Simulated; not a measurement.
**Al: one atom moved over a plane**

This session takes Al and sets out to map the energy of atom 1 (Al) over a plane.

Computed with an electronic-structure code (DFT PBEsol, scalar-relativistic, plane waves, PAW, unless a step's input says otherwise).

## (1) The starting structure

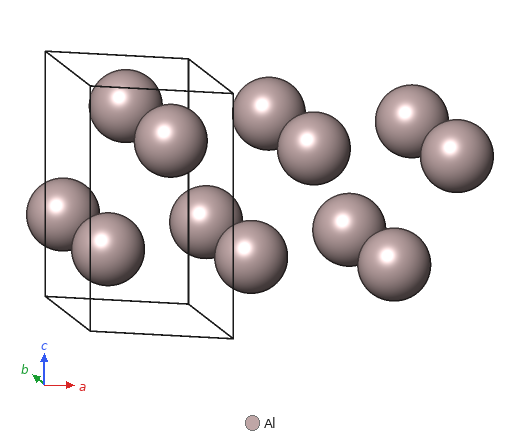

Start, viewed slightly off an axis; aluminium light grey. 3×2×1 cells are drawn.

As a file:

```cif
data_structure
_symmetry_space_group_name_H-M 'P 1'
_symmetry_Int_Tables_number 1
_cell_length_a 2.8125
_cell_length_b 2.8125
_cell_length_c 4.8669
_cell_angle_alpha 90.000
_cell_angle_beta 90.000
_cell_angle_gamma 120.000
_cell_volume 33.34
loop_
_atom_site_label
_atom_site_type_symbol
_atom_site_fract_x
_atom_site_fract_y
_atom_site_fract_z
_atom_site_occupancy
Al1 Al 0.66667 0.33333 0.75000 1
Al2 Al 0.33333 0.66667 0.25000 1
```

It goes back to an entry of the Materials Project, which need not be the stable form.

The cell is taken as given, not relaxed at this level.

## (2) The reference cell

Reference values: F = -1049.0233 eV; pressure -1.37 GPa; largest force 0.000 eV/Å; gap on the mesh none (metal). It was computed beforehand with the settings of the runs below.

## (3) Setting up one atom moved over a plane

Atom 1 (Al) is moved by p along (0.707, 0.707, 0.000) and q along (0.000, 0.000, 1.000) (Å), all else fixed; its images in the other cells move with it. Points alike by symmetry are run once.

## (4) Point p = -0.300, q = -0.300

Input file input.yaml:

```yaml
crystal:
  lattice:
    - [2.8124553515, 0.0, 0.0]
    - [-1.4062276757, 2.4356577814, 0.0]
    - [0.0, 0.0, 4.86685]
  atoms:
    - { symbol: Al, position: [0.5476935703, 0.2462389821, 0.6883584865] }
    - { symbol: Al, position: [0.3333333333, 0.6666666667, 0.25] }
basis:
  ecutwfc: 420
kpoints:
  mp_grid: { grid: [18, 18, 10] }
hamiltonian:
  xc: pbesol
scf:
  occupations: { method: gaussian, width: 0.15 }
output:
  forces: true
  stress: true
  eigenvalues: true
```

Launch:

```console
$ dft run input.yaml --threads 1 --pin off --max-ram 2560MiB --backend cpu --events-out ev --progress --plain --runs-dir out
```

The log of the run, cut to the lines that bear on the results:

```text
Warning: RAYON_NUM_THREADS=1 ignored (pool sized by the plan → 1); use --threads N
[...]
Pseudopotentials: kind: paw
Pseudopotential: Al, paw, valence charge 3, recommended cutoff 420 eV (normal), Al.paw
Functional definition: PBEsol
[...]
Crystal: 2 atoms, lattice volume = 33.339 Å³
Basis set: ecut = 420 eV, 665 PW (Γ), exchange–correlation on 40×40×72 points (8 copies of the dense FFT grid, shifted against one another)
Bands: 7, of which v1, the nominal top of the filled ones, is band 3 counted from 1 (2 counted from 0)
Symmetry: 2 space group operations
Space group: P-1 (ITA 2), of the structure as read, at distance tolerance 3.2e-5 Å
k-points: 1624 of 3240
[...]
SCF iter   1: F=—  HF=-1048.796599 eV  |F-HF|=—  |Δ(HF+E_count)|=         —  Δρ=1.66e-3  dr2=1.78e-3  ethr=1.77e-3  ⟨swp⟩=5.2  Hψ=91094  notcnv=0
[...]
SCF iter   6: F=-1048.796209 eV  HF=-1048.796209 eV  |F-HF|=4.73e-11  |Δ(HF+E_count)|=  5.78e-10  Δρ=7.81e-7  dr2=1.97e-10  ethr=6.23e-11  ⟨swp⟩=2.4  Hψ=36687  notcnv=0
[...]
SCF converged after 6 iterations
Free energy (F): -1048.796209 eV
[...]
E sigma→0 (E₀):  -1048.791133 eV
Entropy (-TS):   -0.010152 eV (-5.076 meV/atom)
Fermi energy:    7.699337 eV
[...]
--- Forces (eV/Å), atoms counted from 1 ---
  atom   1  Al     0.11729749     0.24719902     1.42721338
  atom   2  Al    -0.11729749    -0.24719902    -1.42721338
[...]
--- Stress (GPa, compression-positive) ---
        0.925088      -0.525242       0.918367
       -0.525242       1.883648       1.991981
        0.918367       1.991981       3.851018
  P = ⅓ Tr σ = 2.2199 GPa (22.199 kbar)
--- Band table (eV; the first three rows and the last of 1624) ---
  k-point 0: bands = ["-3.4629", "2.7067", "3.0864", "18.3310", "18.7631", "19.1026", "19.1864"]
[...]
```

It took 18 s on 1 thread of Intel Xeon at 2.70GHz, shared host; peak memory 0.72 GiB.

## (5) At p = -0.300, q = 0.000

input.yaml: that of step 4 with these lines changed.

```diff
@@ -6,3 +6,3 @@
   atoms:
-    - { symbol: Al, position: [0.5476935703, 0.2462389821, 0.6883584865] }
+    - { symbol: Al, position: [0.5476935703, 0.2462389821, 0.75] }
     - { symbol: Al, position: [0.3333333333, 0.6666666667, 0.25] }
```

Launch:

```console
$ dft run input.yaml --threads 1 --pin off --max-ram 2560MiB --backend cpu --events-out ev --progress --plain --runs-dir out
```

The log of the run, cut to the lines that bear on the results:

```text
[...]
SCF converged after 6 iterations
Free energy (F): -1048.995426 eV
[...]
E sigma→0 (E₀):  -1048.990976 eV
Entropy (-TS):   -0.008900 eV (-4.450 meV/atom)
Fermi energy:    7.743303 eV
[...]
--- Forces (eV/Å), atoms counted from 1 ---
  atom   1  Al     0.07475228     0.15373155     0.00000000
  atom   2  Al    -0.07475228    -0.15373155     0.00000000
[...]
--- Stress (GPa, compression-positive) ---
       -0.525470       0.064294       0.000000
        0.064294      -0.562343       0.000000
        0.000000       0.000000      -1.598427
  P = ⅓ Tr σ = -0.8954 GPa (-8.954 kbar)
--- Band table (eV; the first three rows and the last of 984) ---
  k-point 0: bands = ["-3.2810", "2.7161", "2.9443", "18.4056", "19.1304", "19.3671", "19.4526"]
[...]
```

Run time: 11 s. Hardware: 1 thread of Intel Xeon at 2.70GHz, shared host; peak memory 0.55 GiB.

## (6) At p = 0.000, q = -0.300

input.yaml: that of step 5 with these lines changed.

```diff
@@ -6,3 +6,3 @@
   atoms:
-    - { symbol: Al, position: [0.5476935703, 0.2462389821, 0.75] }
+    - { symbol: Al, position: [0.6666666667, 0.3333333333, 0.6883584865] }
     - { symbol: Al, position: [0.3333333333, 0.6666666667, 0.25] }
```

Launch:

```console
$ dft run input.yaml --threads 1 --pin off --max-ram 2560MiB --backend cpu --events-out ev --progress --plain --runs-dir out
```

The log of the run, cut to the lines that bear on the results:

```text
[...]
SCF converged after 6 iterations
Free energy (F): -1048.840650 eV
[...]
E sigma→0 (E₀):  -1048.835401 eV
Entropy (-TS):   -0.010497 eV (-5.248 meV/atom)
Fermi energy:    7.708855 eV
[...]
--- Forces (eV/Å), atoms counted from 1 ---
  atom   1  Al    -0.00000000    -0.00000000     1.30686671
  atom   2  Al     0.00000000     0.00000000    -1.30686671
[...]
--- Stress (GPa, compression-positive) ---
        1.351974      -0.000000      -0.000000
       -0.000000       1.351974      -0.000000
       -0.000000      -0.000000       2.186894
  P = ⅓ Tr σ = 1.6303 GPa (16.303 kbar)
--- Band table (eV; the first three rows and the last of 330) ---
  k-point 0: bands = ["-3.4615", "2.7068", "3.0939", "18.8224", "18.8224", "18.9845", "19.1102"]
[...]
```

Run time: 4.3 s. Hardware: 1 thread of Intel Xeon at 2.70GHz, shared host; peak memory 0.38 GiB.

## (7) At p = 0.300, q = -0.300

input.yaml: that of step 6 with these lines changed.

```diff
@@ -6,3 +6,3 @@
   atoms:
-    - { symbol: Al, position: [0.6666666667, 0.3333333333, 0.6883584865] }
+    - { symbol: Al, position: [0.785639763, 0.4204276846, 0.6883584865] }
     - { symbol: Al, position: [0.3333333333, 0.6666666667, 0.25] }
```

Launch:

```console
$ dft run input.yaml --threads 1 --pin off --max-ram 2560MiB --backend cpu --events-out ev --progress --plain --runs-dir out
```

The log of the run, cut to the lines that bear on the results:

```text
[...]
SCF converged after 6 iterations
Free energy (F): -1048.777792 eV
[...]
E sigma→0 (E₀):  -1048.772638 eV
Entropy (-TS):   -0.010310 eV (-5.155 meV/atom)
Fermi energy:    7.694885 eV
[...]
--- Forces (eV/Å), atoms counted from 1 ---
  atom   1  Al    -0.37492981    -0.24438138     1.47836478
  atom   2  Al     0.37492981     0.24438138    -1.47836478
[...]
--- Stress (GPa, compression-positive) ---
        1.921012       0.441205      -3.048644
        0.441205       0.945037      -1.968466
       -3.048644      -1.968466       4.546593
  P = ⅓ Tr σ = 2.4709 GPa (24.709 kbar)
--- Band table (eV; the first three rows and the last of 1624) ---
  k-point 0: bands = ["-3.4633", "2.7068", "3.0835", "18.2078", "18.9109", "19.0353", "19.2252"]
[...]
```

Wall time 18 s (1 thread of Intel Xeon at 2.70GHz, shared host); peak memory 0.72 GiB.

## (8) Point p = 0.300, q = 0.000

input.yaml: that of step 7 with these lines changed.

```diff
@@ -6,3 +6,3 @@
   atoms:
-    - { symbol: Al, position: [0.785639763, 0.4204276846, 0.6883584865] }
+    - { symbol: Al, position: [0.785639763, 0.4204276846, 0.75] }
     - { symbol: Al, position: [0.3333333333, 0.6666666667, 0.25] }
@@ -20 +20,5 @@
   eigenvalues: true
+  write_density: true
+  write_potential: true
+  elf: true
+  volumetric_format: npy
```

Launch:

```console
$ dft run input.yaml --threads 1 --pin off --max-ram 2560MiB --backend cpu --events-out ev --progress --plain --runs-dir out
```

The log of the run, cut to the lines that bear on the results:

```text
Warning: RAYON_NUM_THREADS=1 ignored (pool sized by the plan → 1); use --threads N
[...]
Pseudopotentials: kind: paw
Pseudopotential: Al, paw, valence charge 3, recommended cutoff 420 eV (normal), Al.paw
Functional definition: PBEsol
[...]
Crystal: 2 atoms, lattice volume = 33.339 Å³
Basis set: ecut = 420 eV, 665 PW (Γ), exchange–correlation on 40×40×72 points (8 copies of the dense FFT grid, shifted against one another)
Bands: 7, of which v1, the nominal top of the filled ones, is band 3 counted from 1 (2 counted from 0)
Symmetry: 4 space group operations
Space group: P21/m (ITA 11), of the structure as read, at distance tolerance 3.2e-5 Å
k-points: 984 of 3240
[...]
SCF iter   1: F=—  HF=-1048.984287 eV  |F-HF|=—  |Δ(HF+E_count)|=         —  Δρ=1.49e-3  dr2=6.98e-4  ethr=1.77e-3  ⟨swp⟩=5.2  Hψ=54738  notcnv=0
[...]
SCF iter   6: F=-1048.984231 eV  HF=-1048.984231 eV  |F-HF|=2.48e-11  |Δ(HF+E_count)|=  8.44e-10  Δρ=5.78e-7  dr2=6.06e-11  ethr=8.52e-12  ⟨swp⟩=3.7  Hψ=29896  notcnv=0
[...]
SCF converged after 6 iterations
Free energy (F): -1048.984231 eV
[...]
E sigma→0 (E₀):  -1048.979739 eV
Entropy (-TS):   -0.008985 eV (-4.492 meV/atom)
Fermi energy:    7.739278 eV
[...]
--- Forces (eV/Å), atoms counted from 1 ---
  atom   1  Al    -0.23134106    -0.15200144     0.00000000
  atom   2  Al     0.23134106     0.15200144     0.00000000
[...]
--- Stress (GPa, compression-positive) ---
       -0.516304       0.030207       0.000000
        0.030207      -0.485570       0.000000
        0.000000       0.000000      -1.089917
  P = ⅓ Tr σ = -0.6973 GPa (-6.973 kbar)
--- Band table (eV; the first three rows and the last of 984) ---
  k-point 0: bands = ["-3.2816", "2.7159", "2.9415", "18.3254", "19.2189", "19.3095", "19.4956"]
[...]
```

Run time: 15 s. Hardware: 1 thread of Intel Xeon at 2.70GHz, shared host; peak memory 0.54 GiB.

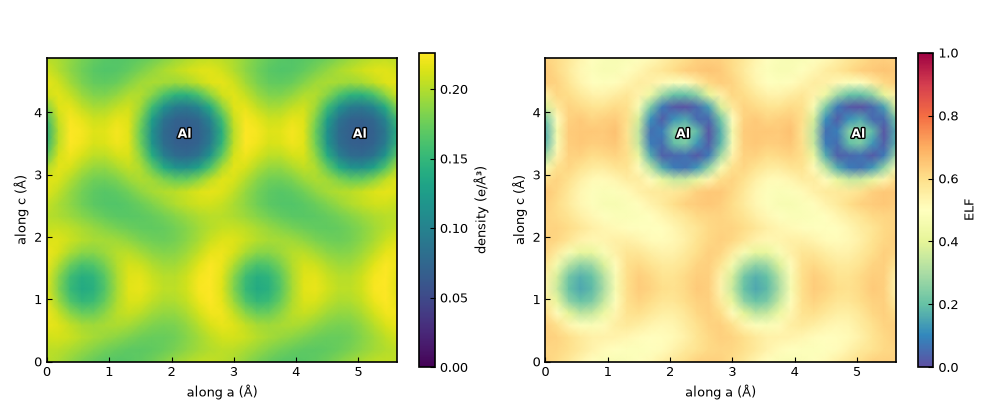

Density (left) and ELF (right) in a lattice plane of the grid's cell (edges 2.81 and 4.87 Å, at 0.420 of the third edge), which holds Al. Only atoms in the plane are labelled. Both are smooth fields of the valence electrons: close to the nuclei they are not physical.

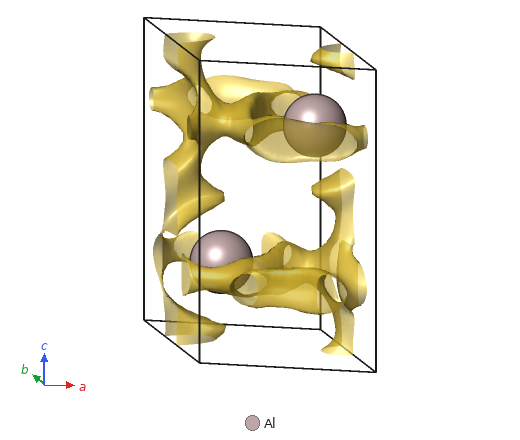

Surface of ELF = 0.62, drawn in one cell.

The highest ELF values outside the cores: 0.68 on the Al–Al line, 1.1 Å from Al.

## (9) Point p = -0.300, q = -0.150

input.yaml: that of step 8 with these lines changed.

```diff
@@ -6,3 +6,3 @@
   atoms:
-    - { symbol: Al, position: [0.785639763, 0.4204276846, 0.75] }
+    - { symbol: Al, position: [0.5476935703, 0.2462389821, 0.7191792432] }
     - { symbol: Al, position: [0.3333333333, 0.6666666667, 0.25] }
@@ -20,5 +20 @@
   eigenvalues: true
-  write_density: true
-  write_potential: true
-  elf: true
-  volumetric_format: npy
```

Launch:

```console
$ dft run input.yaml --threads 1 --pin off --max-ram 2560MiB --backend cpu --events-out ev --progress --plain --runs-dir out
```

The log of the run, cut to the lines that bear on the results:

```text
[...]
SCF converged after 6 iterations
Free energy (F): -1048.948410 eV
[...]
E sigma→0 (E₀):  -1048.943648 eV
Entropy (-TS):   -0.009524 eV (-4.762 meV/atom)
Fermi energy:    7.726672 eV
[...]
--- Forces (eV/Å), atoms counted from 1 ---
  atom   1  Al     0.08438341     0.17549530     0.63306923
  atom   2  Al    -0.08438341    -0.17549530    -0.63306923
[...]
--- Stress (GPa, compression-positive) ---
       -0.088444      -0.053283       0.425884
       -0.053283       0.096813       0.928627
        0.425884       0.928627      -0.291947
  P = ⅓ Tr σ = -0.0945 GPa (-0.945 kbar)
--- Band table (eV; the first three rows and the last of 1624) ---
  k-point 0: bands = ["-3.3269", "2.7137", "2.9803", "18.3940", "19.0358", "19.3030", "19.3851"]
[...]
```

Wall time 17 s (1 thread of Intel Xeon at 2.70GHz, shared host); peak memory 0.72 GiB.

## (10) p = -0.150, q = -0.300

input.yaml: that of step 9 with these lines changed.

```diff
@@ -6,3 +6,3 @@
   atoms:
-    - { symbol: Al, position: [0.5476935703, 0.2462389821, 0.7191792432] }
+    - { symbol: Al, position: [0.6071801185, 0.2897861577, 0.6883584865] }
     - { symbol: Al, position: [0.3333333333, 0.6666666667, 0.25] }
```

Launch:

```console
$ dft run input.yaml --threads 1 --pin off --max-ram 2560MiB --backend cpu --events-out ev --progress --plain --runs-dir out
```

The log of the run, cut to the lines that bear on the results:

```text
Warning: RAYON_NUM_THREADS=1 ignored (pool sized by the plan → 1); use --threads N
[...]
Pseudopotentials: kind: paw
Pseudopotential: Al, paw, valence charge 3, recommended cutoff 420 eV (normal), Al.paw
Functional definition: PBEsol
[...]
Crystal: 2 atoms, lattice volume = 33.339 Å³
Basis set: ecut = 420 eV, 665 PW (Γ), exchange–correlation on 40×40×72 points (8 copies of the dense FFT grid, shifted against one another)
Bands: 7, of which v1, the nominal top of the filled ones, is band 3 counted from 1 (2 counted from 0)
Symmetry: 2 space group operations
Space group: P-1 (ITA 2), of the structure as read, at distance tolerance 3.2e-5 Å
k-points: 1624 of 3240
[...]
SCF iter   1: F=—  HF=-1048.828495 eV  |F-HF|=—  |Δ(HF+E_count)|=         —  Δρ=1.67e-3  dr2=1.61e-3  ethr=1.77e-3  ⟨swp⟩=5.2  Hψ=91066  notcnv=0
[...]
SCF iter   6: F=-1048.828141 eV  HF=-1048.828141 eV  |F-HF|=1.66e-11  |Δ(HF+E_count)|=   1.97e-9  Δρ=8.39e-7  dr2=1.88e-10  ethr=7.64e-11  ⟨swp⟩=2.4  Hψ=36381  notcnv=0
[...]
SCF converged after 6 iterations
Free energy (F): -1048.828141 eV
[...]
E sigma→0 (E₀):  -1048.822938 eV
Entropy (-TS):   -0.010405 eV (-5.203 meV/atom)
Fermi energy:    7.706125 eV
[...]
--- Forces (eV/Å), atoms counted from 1 ---
  atom   1  Al     0.09492591     0.12827376     1.34077582
  atom   2  Al    -0.09492591    -0.12827376    -1.34077582
[...]
--- Stress (GPa, compression-positive) ---
        1.125768      -0.251838       0.750388
       -0.251838       1.609945       1.026884
        0.750388       1.026884       2.656105
  P = ⅓ Tr σ = 1.7973 GPa (17.973 kbar)
--- Band table (eV; the first three rows and the last of 1624) ---
  k-point 0: bands = ["-3.4619", "2.7068", "3.0918", "18.5890", "18.7897", "19.0930", "19.1447"]
[...]
```

Run time: 18 s. Hardware: 1 thread of Intel Xeon at 2.70GHz, shared host; peak memory 0.72 GiB.

## (11) At p = -0.150, q = 0.000

input.yaml: that of step 10 with these lines changed.

```diff
@@ -6,3 +6,3 @@
   atoms:
-    - { symbol: Al, position: [0.6071801185, 0.2897861577, 0.6883584865] }
+    - { symbol: Al, position: [0.6071801185, 0.2897861577, 0.75] }
     - { symbol: Al, position: [0.3333333333, 0.6666666667, 0.25] }
```

Launch:

```console
$ dft run input.yaml --threads 1 --pin off --max-ram 2560MiB --backend cpu --events-out ev --progress --plain --runs-dir out
```

The log of the run, cut to the lines that bear on the results:

```text
[...]
SCF converged after 6 iterations
Free energy (F): -1049.015446 eV
[...]
E sigma→0 (E₀):  -1049.010976 eV
Entropy (-TS):   -0.008938 eV (-4.469 meV/atom)
Fermi energy:    7.752850 eV
[...]
--- Forces (eV/Å), atoms counted from 1 ---
  atom   1  Al     0.05980950     0.08008252     0.00000000
  atom   2  Al    -0.05980950    -0.08008252     0.00000000
[...]
--- Stress (GPa, compression-positive) ---
       -0.618612       0.028735       0.000000
        0.028735      -0.647492       0.000000
        0.000000       0.000000      -2.439393
  P = ⅓ Tr σ = -1.2352 GPa (-12.352 kbar)
--- Band table (eV; the first three rows and the last of 984) ---
  k-point 0: bands = ["-3.2795", "2.7165", "2.9497", "18.6559", "19.1457", "19.3543", "19.3860"]
[...]
```

It took 11 s on 1 thread of Intel Xeon at 2.70GHz, shared host; peak memory 0.55 GiB.

## (12) Point p = 0.000, q = -0.150

input.yaml: that of step 11 with these lines changed.

```diff
@@ -6,3 +6,3 @@
   atoms:
-    - { symbol: Al, position: [0.6071801185, 0.2897861577, 0.75] }
+    - { symbol: Al, position: [0.6666666667, 0.3333333333, 0.7191792432] }
     - { symbol: Al, position: [0.3333333333, 0.6666666667, 0.25] }
```

Launch:

```console
$ dft run input.yaml --threads 1 --pin off --max-ram 2560MiB --backend cpu --events-out ev --progress --plain --runs-dir out
```

The log of the run, cut to the lines that bear on the results:

```text
Warning: RAYON_NUM_THREADS=1 ignored (pool sized by the plan → 1); use --threads N
[...]
Pseudopotentials: kind: paw
Pseudopotential: Al, paw, valence charge 3, recommended cutoff 420 eV (normal), Al.paw
Functional definition: PBEsol
[...]
Crystal: 2 atoms, lattice volume = 33.339 Å³
Basis set: ecut = 420 eV, 665 PW (Γ), exchange–correlation on 40×40×72 points (8 copies of the dense FFT grid, shifted against one another)
Bands: 7, of which v1, the nominal top of the filled ones, is band 3 counted from 1 (2 counted from 0)
Symmetry: 12 space group operations
Space group: P-3m1 (ITA 164), of the structure as read, at distance tolerance 3.2e-5 Å
k-points: 330 of 3240
[...]
SCF iter   1: F=—  HF=-1048.980267 eV  |F-HF|=—  |Δ(HF+E_count)|=         —  Δρ=1.63e-3  dr2=9.63e-4  ethr=1.77e-3  ⟨swp⟩=5.2  Hψ=18618  notcnv=0
[...]
SCF iter   6: F=-1048.980092 eV  HF=-1048.980092 eV  |F-HF|=5.27e-9  |Δ(HF+E_count)|=   1.40e-8  Δρ=2.99e-6  dr2=7.53e-9  ethr=1.27e-9  ⟨swp⟩=2.7  Hψ=8140  notcnv=0
[...]
SCF converged after 6 iterations
Free energy (F): -1048.980092 eV
[...]
E sigma→0 (E₀):  -1048.975189 eV
Entropy (-TS):   -0.009805 eV (-4.903 meV/atom)
Fermi energy:    7.738599 eV
[...]
--- Forces (eV/Å), atoms counted from 1 ---
  atom   1  Al    -0.00000000    -0.00000000     0.57967983
  atom   2  Al     0.00000000     0.00000000    -0.57967983
[...]
--- Stress (GPa, compression-positive) ---
       -0.088277      -0.000000      -0.000000
       -0.000000      -0.088277      -0.000000
       -0.000000      -0.000000      -1.593278
  P = ⅓ Tr σ = -0.5899 GPa (-5.899 kbar)
--- Band table (eV; the first three rows and the last of 330) ---
  k-point 0: bands = ["-3.3252", "2.7141", "2.9879", "18.8833", "19.0802", "19.0802", "19.2954"]
[...]
```

Run time: 3.7 s. Hardware: 1 thread of Intel Xeon at 2.70GHz, shared host; peak memory 0.38 GiB.

## (13) Point p = 0.150, q = -0.300

input.yaml: that of step 12 with these lines changed.

```diff
@@ -6,3 +6,3 @@
   atoms:
-    - { symbol: Al, position: [0.6666666667, 0.3333333333, 0.7191792432] }
+    - { symbol: Al, position: [0.7261532148, 0.376880509, 0.6883584865] }
     - { symbol: Al, position: [0.3333333333, 0.6666666667, 0.25] }
```

Launch:

```console
$ dft run input.yaml --threads 1 --pin off --max-ram 2560MiB --backend cpu --events-out ev --progress --plain --runs-dir out
```

The log of the run, cut to the lines that bear on the results:

```text
Warning: RAYON_NUM_THREADS=1 ignored (pool sized by the plan → 1); use --threads N
[...]
Pseudopotentials: kind: paw
Pseudopotential: Al, paw, valence charge 3, recommended cutoff 420 eV (normal), Al.paw
Functional definition: PBEsol
[...]
Crystal: 2 atoms, lattice volume = 33.339 Å³
Basis set: ecut = 420 eV, 665 PW (Γ), exchange–correlation on 40×40×72 points (8 copies of the dense FFT grid, shifted against one another)
Bands: 7, of which v1, the nominal top of the filled ones, is band 3 counted from 1 (2 counted from 0)
Symmetry: 2 space group operations
Space group: P-1 (ITA 2), of the structure as read, at distance tolerance 3.2e-5 Å
k-points: 1624 of 3240
[...]
SCF iter   1: F=—  HF=-1048.826132 eV  |F-HF|=—  |Δ(HF+E_count)|=         —  Δρ=1.68e-3  dr2=1.62e-3  ethr=1.77e-3  ⟨swp⟩=5.2  Hψ=91035  notcnv=0
[...]
SCF iter   6: F=-1048.825782 eV  HF=-1048.825782 eV  |F-HF|=1.16e-11  |Δ(HF+E_count)|=   2.05e-9  Δρ=8.43e-7  dr2=1.87e-10  ethr=7.98e-11  ⟨swp⟩=2.4  Hψ=36735  notcnv=0
[...]
SCF converged after 6 iterations
Free energy (F): -1048.825782 eV
[...]
E sigma→0 (E₀):  -1048.820565 eV
Entropy (-TS):   -0.010434 eV (-5.217 meV/atom)
Fermi energy:    7.705534 eV
[...]
--- Forces (eV/Å), atoms counted from 1 ---
  atom   1  Al    -0.16146224    -0.12809307     1.34729068
  atom   2  Al     0.16146224     0.12809307    -1.34729068
[...]
--- Stress (GPa, compression-positive) ---
        1.614534       0.232765      -1.302086
        0.232765       1.129434      -1.025362
       -1.302086      -1.025362       2.745241
  P = ⅓ Tr σ = 1.8297 GPa (18.297 kbar)
--- Band table (eV; the first three rows and the last of 1624) ---
  k-point 0: bands = ["-3.4620", "2.7068", "3.0914", "18.5335", "18.8659", "19.0747", "19.1596"]
[...]
```

It took 17 s on 1 thread of Intel Xeon at 2.70GHz, shared host; peak memory 0.72 GiB.

## (14) p = 0.150, q = 0.000

input.yaml: that of step 13 with these lines changed.

```diff
@@ -6,3 +6,3 @@
   atoms:
-    - { symbol: Al, position: [0.7261532148, 0.376880509, 0.6883584865] }
+    - { symbol: Al, position: [0.7261532148, 0.376880509, 0.75] }
     - { symbol: Al, position: [0.3333333333, 0.6666666667, 0.25] }
```

Launch:

```console
$ dft run input.yaml --threads 1 --pin off --max-ram 2560MiB --backend cpu --events-out ev --progress --plain --runs-dir out
```

The log of the run, cut to the lines that bear on the results:

```text
[...]
SCF converged after 6 iterations
Free energy (F): -1049.014012 eV
[...]
E sigma→0 (E₀):  -1049.009535 eV
Entropy (-TS):   -0.008954 eV (-4.477 meV/atom)
Fermi energy:    7.752336 eV
[...]
--- Forces (eV/Å), atoms counted from 1 ---
  atom   1  Al    -0.10025827    -0.07997321     0.00000000
  atom   2  Al     0.10025827     0.07997321     0.00000000
[...]
--- Stress (GPa, compression-positive) ---
       -0.641614      -0.000023       0.000000
       -0.000023      -0.613007       0.000000
        0.000000       0.000000      -2.373978
  P = ⅓ Tr σ = -1.2095 GPa (-12.095 kbar)
--- Band table (eV; the first three rows and the last of 984) ---
  k-point 0: bands = ["-3.2796", "2.7165", "2.9493", "18.6328", "19.1912", "19.3344", "19.3890"]
[...]
```

Run time: 11 s. Hardware: 1 thread of Intel Xeon at 2.70GHz, shared host; peak memory 0.56 GiB.

(Part 1 of 2 ends here.)
